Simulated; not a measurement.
# Si: single-point calculation

- system: Si (slab, 8 atoms in the cell)
- method: DFT PBE, scalar-relativistic, plane waves, PAW, no spin polarisation

The structure derives from a Materials Project entry. Figures and captions count atoms from 1; the log counts them from 0 in places.

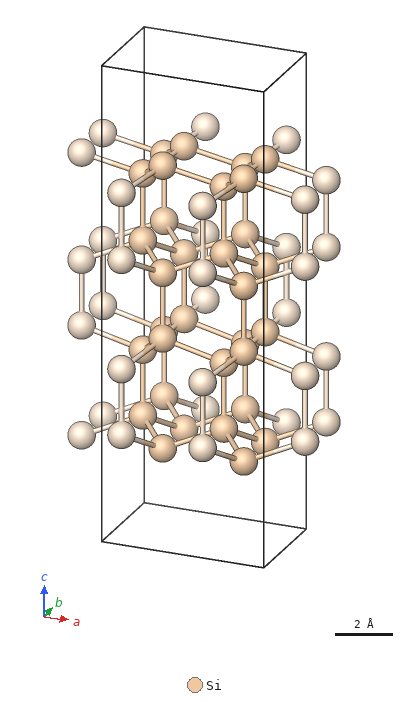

**Figure 1.** The structure (ball-and-stick view of the 2 × 2 repeat of the cell, with the vacuum cut short, seen slightly off an axis; neighbours outside the cell are drawn fainter).

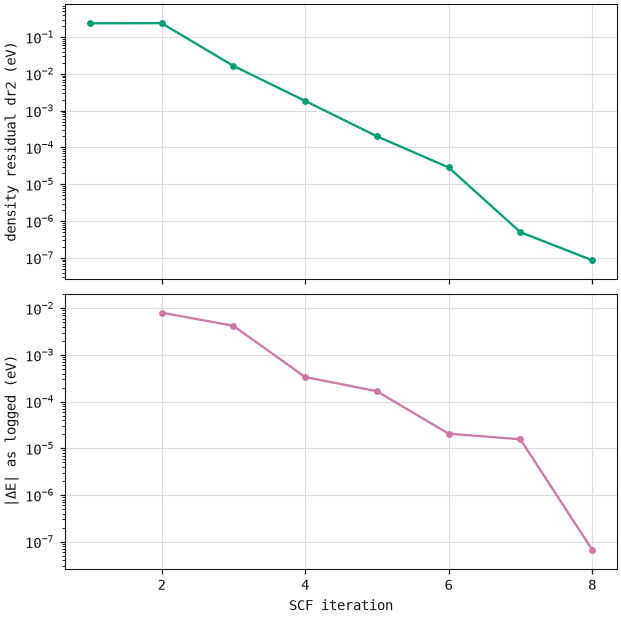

**Figure 2.** Convergence of the self-consistent field: density residual dr2 and size of the energy change against the SCF iteration. The residual falls almost steadily, with no more than small rises.

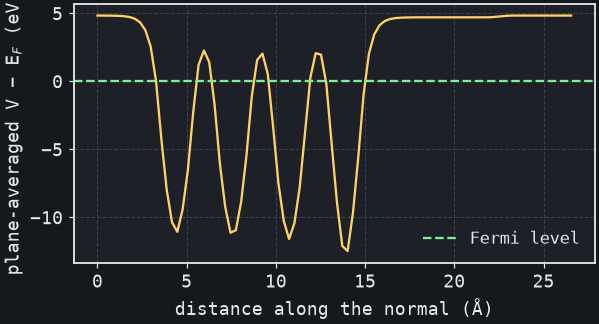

**Figure 3.** Plane average of the electrostatic potential energy of an electron across the cell, from the Fermi level. The vacuum level lies 4.69 eV above the Fermi level on the upper side and 4.82 eV on the lower.

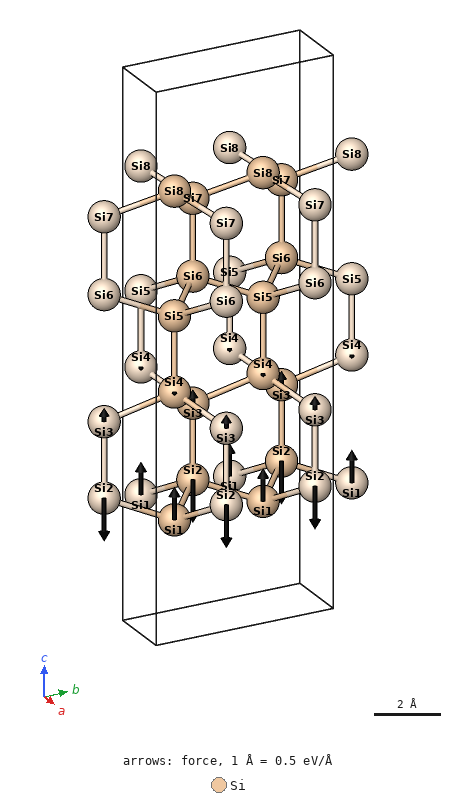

**Figure 4.** Forces on the atoms as black arrows (ball-and-stick view of the 1 × 2 repeat of the cell, with the vacuum cut short, seen slightly off an axis; neighbours outside the cell are drawn fainter; atoms are numbered from 1 in the order of the input); the smallest are left out. The largest act on Si2 (0.68 eV/Å); Si1 (0.52 eV/Å); Si3 (0.22 eV/Å). The geometry is not a stationary point of this energy.

The input and output of the run follow.

## The input
```yaml
crystal:
  lattice:
    - [3.8512806327, 0.0, 0.0]
    - [-1.9256403163, 3.335306865, 0.0]
    - [0.0, 0.0, 26.84677313]
  atoms:
    - { symbol: Si, position: [0.6666666667, 0.3333333333, 0.1489936977] }
    - { symbol: Si, position: [0.3333333333, 0.6666666667, 0.1788339219] }
    - { symbol: Si, position: [0.3333333333, 0.6666666667, 0.2675372317] }
    - { symbol: Si, position: [0.6666666667, 0.3333333333, 0.2973774559] }
    - { symbol: Si, position: [0.6666666667, 0.3333333333, 0.3858915985] }
    - { symbol: Si, position: [0.3333333333, 0.6666666667, 0.4151488273] }
    - { symbol: Si, position: [0.3333333333, 0.6666666667, 0.5054937809] }
    - { symbol: Si, position: [0.6666666667, 0.3333333333, 0.5306698522] }
basis:
  ecutwfc: 420
kpoints:
  mp_grid: { grid: [9, 9, 1] }
hamiltonian:
  xc: pbe
scf:
  occupations: { method: gaussian, width: 0.05 }
output:
  forces: true
  eigenvalues: true
efield:
  axis: 3
  dipole_correction: true
  ramp_width: 0.04
```

Launch command:
```bash
dft run input.yaml --threads 1 --pin off --max-ram 3072MiB --backend cpu --events-out ev --progress --plain --runs-dir out
```

## Output
```
Engine: dft, aarch64-unknown-linux-gnu
Pseudopotentials: kind: paw
Pseudopotential: Si, paw, valence charge 4, recommended cutoff 420 eV (normal), Si.paw
Functional definition: PBE
  parameter kappa = 0.804
  parameter beta = 0.06672455060314922
  exchange = pbe_x(kappa = kappa, mu = beta*pi^2/3)
  correlation = pbe_c(beta = beta)
Crystal: 8 atoms, lattice volume = 344.852 Å³
Basis set: ecut = 420 eV, 6773 PW (Γ), exchange–correlation on 54×54×360 points (8 copies of the dense FFT grid, shifted against one another)
Bands: 24, of which v1, the nominal top of the filled ones, is band 16 counted from 1 (15 counted from 0)
Symmetry: 6 space group operations
Space group: P3m1 (ITA 156), of the structure as read, at distance tolerance 7.0e-5 Å
k-points: 12 of 81 (time reversal used)
Non-local potential: Si, projectors of the file, l = 0: 2, l = 1: 2, l = 2: 2
PAW form: soft (Blöchl's): semilocal exchange-correlation on the pseudo side does not see the compensation charge
PAW one-centre angular grid: Si, 110 points (default); XC on 64 Gauss nodes
Initial density: superposition of atomic densities (neutral atoms: chi_scale 0, normalization atom), corrected by the library's trained network
Initial wavefunctions: pseudopotential atomic-orbital guess
Functional: x = pbe(κ = 0.804, μ = 0.2195149727645171), c = pbe(β = 0.06672455060314922)
SCF iter   1: F=—  HF=-5083.816449 eV  |F-HF|=—  |Δ(HF+E_count)|=         —  Δρ=2.68e-3  dr2=2.38e-1  ethr=1.77e-3  p=0.015 e·Å  D=7.99e-3 V/Å  ΔV_dip=-0.21 eV  dr2_dipole=1.11e-1  V_vac-E_F(+/−)=4.86/5.07 eV  ⟨swp⟩=8.5  Hψ=1965  notcnv=0  defer=6
efield: sawtooth ramp at fractional position 0.8198 (placed from the atoms, in the widest stretch of the axis that holds none; the zero of the levels goes with the place), width 0.0400; the density the first Hamiltonian is built on has a dipole p = 0.015 e·Å; the dipole correction subtracts the counter field D = 7.99e-3 V/Å, which shifts the + side's vacuum level by -0.21 eV against the − side's; the planar-averaged density in the ramp window peaks in size at 2.6e-5 e/Å³
preconditioner: auto → LDOS  [insulator: Δε(μ)=0.064 eV  Ē_g=7.431 eV  σ=0.050 eV  W_gap=0.58  n_scr=14 (ndim 8)  ℏωp=11.3 eV  f_vac=0.460  D(μ)=3.26/eV (n_scr^D=10)  ε∞_Penn≈3.3  β→1.0]
SCF iter   2: F=—  HF=-5083.808389 eV  |F-HF|=—  |Δ(HF+E_count)|=   8.06e-3  Δρ=1.73e-3  dr2=2.39e-1  ethr=7.43e-4  p=0.007 e·Å  D=3.78e-3 V/Å  ΔV_dip=-0.10 eV  dr2_dipole=1.58e-1  V_vac-E_F(+/−)=4.81/4.91 eV  ⟨swp⟩=1.7  Hψ=400  notcnv=0  defer=19
SCF iter   3: F=—  HF=-5083.804183 eV  |F-HF|=—  |Δ(HF+E_count)|=   4.21e-3  Δρ=4.76e-4  dr2=1.66e-2  ethr=7.43e-4  p=0.011 e·Å  D=5.87e-3 V/Å  ΔV_dip=-0.16 eV  dr2_dipole=7.60e-3  V_vac-E_F(+/−)=4.76/4.92 eV  ⟨swp⟩=1.0  Hψ=264  notcnv=0  defer=19
SCF iter   4: F=—  HF=-5083.803846 eV  |F-HF|=—  |Δ(HF+E_count)|=   3.37e-4  Δρ=2.42e-4  dr2=1.85e-3  ethr=5.19e-5  p=0.010 e·Å  D=5.30e-3 V/Å  ΔV_dip=-0.14 eV  dr2_dipole=3.80e-4  V_vac-E_F(+/−)=4.73/4.87 eV  ⟨swp⟩=1.0  Hψ=264  notcnv=0  defer=24
SCF iter   5: F=—  HF=-5083.803679 eV  |F-HF|=—  |Δ(HF+E_count)|=   1.67e-4  Δρ=7.87e-5  dr2=2.02e-4  ethr=5.77e-6  p=0.010 e·Å  D=5.20e-3 V/Å  ΔV_dip=-0.14 eV  dr2_dipole=3.69e-7  V_vac-E_F(+/−)=4.71/4.85 eV  ⟨swp⟩=1.8  Hψ=287  notcnv=0  defer=24
SCF iter   6: F=—  HF=-5083.803658 eV  |F-HF|=—  |Δ(HF+E_count)|=   2.06e-5  Δρ=2.05e-5  dr2=2.87e-5  ethr=6.32e-7  p=0.010 e·Å  D=5.06e-3 V/Å  ΔV_dip=-0.14 eV  dr2_dipole=1.58e-5  V_vac-E_F(+/−)=4.69/4.83 eV  ⟨swp⟩=2.3  Hψ=414  notcnv=0  defer=24
SCF iter   7: F=—  HF=-5083.803674 eV  |F-HF|=—  |Δ(HF+E_count)|=   1.56e-5  Δρ=7.26e-6  dr2=5.00e-7  ethr=8.98e-8  p=0.010 e·Å  D=5.02e-3 V/Å  ΔV_dip=-0.13 eV  dr2_dipole=9.07e-8  V_vac-E_F(+/−)=4.69/4.83 eV  ⟨swp⟩=1.8  Hψ=364  notcnv=0  defer=24
SCF iter   8: F=-5083.803674 eV  HF=-5083.803674 eV  |F-HF|=5.82e-8  |Δ(HF+E_count)|=   6.77e-8  Δρ=2.79e-6  dr2=8.65e-8  ethr=3.13e-10  p=0.010 e·Å  D=4.99e-3 V/Å  ΔV_dip=-0.13 eV  dr2_dipole=2.46e-8  V_vac-E_F(+/−)=4.69/4.83 eV  ⟨swp⟩=14.8  Hψ=1746  notcnv=0
SCF 1 converged in 8 iterations: F = -5083.803674 eV  dr2 = 8.65e-8
  greatest PAW one-centre occupation: 0.664 electrons in one spin orbital (limit 2), on the Si atom at site 0 (counted from 0), in its partial waves of l = 0
SCF converged after 8 iterations
Free energy (F): -5083.803674 eV
Harris-Foulkes:  -5083.803674 eV  (|F-HF|=5.82e-8)
Internal energy: -5083.798275 eV  (E = F + TS)
E sigma→0 (E₀):  -5083.800974 eV
Entropy (-TS):   -0.005399 eV (-0.675 meV/atom)
Fermi energy:    0.342228 eV
Dipole field:    D = 0.004831 V/Å  (p = 0.009207 e·Å, saw-weighted, corrected)
Work function:   Φ+ = 4.6933 eV   Φ− = 4.8230 eV
Levels:          The Fermi level and band energies are counted from a zero that moves with the ramp; work functions are not
--- Per-component energies (eV) ---
  E_band       = -144.186106
  E_kinetic    = 317.167315
  E_local      = -9439.510193  (includes V_loc(G=0)·N_el)
  E_nonlocal   = 207.631957
  E_hartree    = 4579.479228
  E_xc         = -438.359862
  E_vxc        = -369.541361  (∫ρ·V_xc dr)
  E_paw        = -4101.292045  (= ΣΔE_a)
  E_vpaw       = -18.888428  (= ΣTr[D̂ρ^β])
  E_aug_tail   = 0.000051  (compensation charges beyond the density's cutoff)
  E_efield     = 0.000022  (sawtooth field / dipole correction)
  E_vefield    = -0.005814  (∫n·V_field dr)
  E_ewald      = 3791.085251
  E_smearing   = -0.005399  (= −TS)
  E_closure    = -0.000000  (closes the sum)
  Σ components = -5083.803674   (vs F -5083.803674, Δ=0.00e0)
--- Forces (eV/Å), atoms counted from 1 ---
  atom   1  Si     0.00000000     0.00000000     0.51869585
  atom   2  Si    -0.00000000    -0.00000000    -0.67931231
  atom   3  Si    -0.00000000     0.00000000     0.21889697
  atom   4  Si    -0.00000000     0.00000000    -0.06060889
  atom   5  Si     0.00000000     0.00000000    -0.00834121
  atom   6  Si    -0.00000000    -0.00000000     0.00738275
  atom   7  Si     0.00000000    -0.00000000     0.00018899
  atom   8  Si    -0.00000000     0.00000000     0.00310400
  max |Σ_I F_I| component: 6.15e-6 eV/Å
--- Band table (eV; the first three rows and the last of 12) ---
  k-point 0: bands = ["-11.4065", "-10.8874", "-10.1770", "-9.5111", "-5.8652", "-4.2663", "-2.3188", "-0.8909", "-0.8909", "-0.5138", "-0.5138", "-0.0284", "-0.0284", "0.0696", "0.4129", "0.4129", "1.0483", "1.6786", "2.1939", "2.7877", "2.7877", "3.0914", "3.3694", "3.3694"]
  k-point 1: bands = ["-11.2648", "-10.7460", "-10.0350", "-9.3667", "-5.8008", "-4.2283", "-2.3772", "-1.9259", "-1.4990", "-1.1627", "-0.9395", "-0.7778", "-0.6545", "-0.2838", "0.1605", "0.3016", "0.9898", "2.1623", "2.6268", "3.1104", "3.2338", "3.4223", "3.5379", "3.8594"]
  k-point 2: bands = ["-10.8473", "-10.3295", "-9.6169", "-8.9397", "-5.7513", "-4.4277", "-3.3769", "-3.2189", "-2.6450", "-2.4101", "-1.6796", "-1.4727", "-1.2846", "-0.7796", "-0.3304", "0.4586", "0.5336", "1.8763", "2.1258", "2.8315", "3.4575", "3.7808", "4.0358", "4.3156"]
  k-point 11: bands = ["-8.3623", "-8.3602", "-8.1637", "-7.2099", "-6.8556", "-6.6113", "-6.2542", "-6.1407", "-4.4319", "-3.9831", "-3.4041", "-2.8889", "-2.4882", "-2.3872", "-1.6929", "0.0774", "0.5474", "2.0395", "2.8183", "3.4430", "3.8740", "4.4799", "5.1304", "6.0517"]
```

## Summary

```csv
quantity,value
outcome,converged
electrons treated,32
free energy,−5083.8037 eV
"work function, top face",4.69 eV
"work function, bottom face",4.82 eV
Fermi energy,0.342 eV
gap on the k-point mesh,none (metallic)
work function (upper face),4.69 eV
largest force (length of the vector),0.679 eV/Å
hardware,"1 thread of Arm Neoverse V1, 24 GiB of memory available, shared host"
wall time,8.6 s
peak memory,0.42 GiB
```
